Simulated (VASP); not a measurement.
# Bands of CdTe along high-symmetry lines by LDA, PBE and r²SCAN

CdTe (space group F4̄3m, No. 216), with a = 6.480 Å. The same cell and path were run with LDA, PBE and r²SCAN in VASP. Each set has its zero at its own valence-band top.

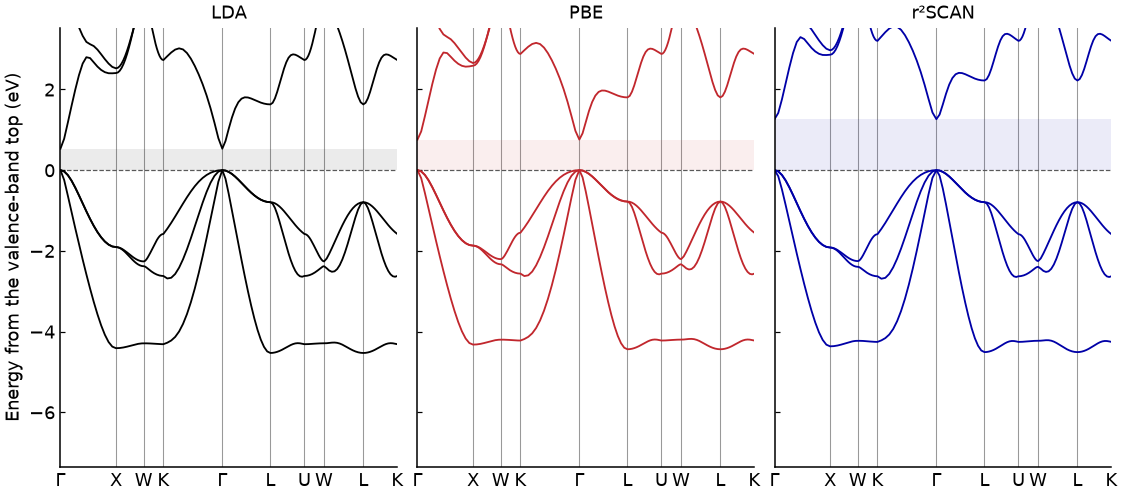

| functional | gap on the path (eV) | smallest vertical gap (eV) | valence top | conduction bottom |
| --- | --- | --- | --- | --- |
| LDA | 0.53 | 0.53 | Γ | Γ |
| PBE | 0.76 | 0.76 | Γ | Γ |
| r²SCAN | 1.26 | 1.26 | Γ | Γ |

r²SCAN gives the widest gap on this path, 1.26 eV, and LDA the narrowest, 0.53 eV: 0.73 eV apart. Both band edges stay at the same points. No spin–orbit coupling is included, which for Te changes the bands noticeably.

Values given without a source come from calculations.

Run times and hardware (VASP, SCF and bands, CdTe, 2 atoms, k-mesh 4×4×4, cutoff 400 eV), all on 4 MPI ranks of Intel Xeon Platinum 8559C (Emerald Rapids), shared host:

| level | wall time |
| --- | --- |
| LDA | 13 s |
| PBE | 14 s |
| r2SCAN | 50 s |
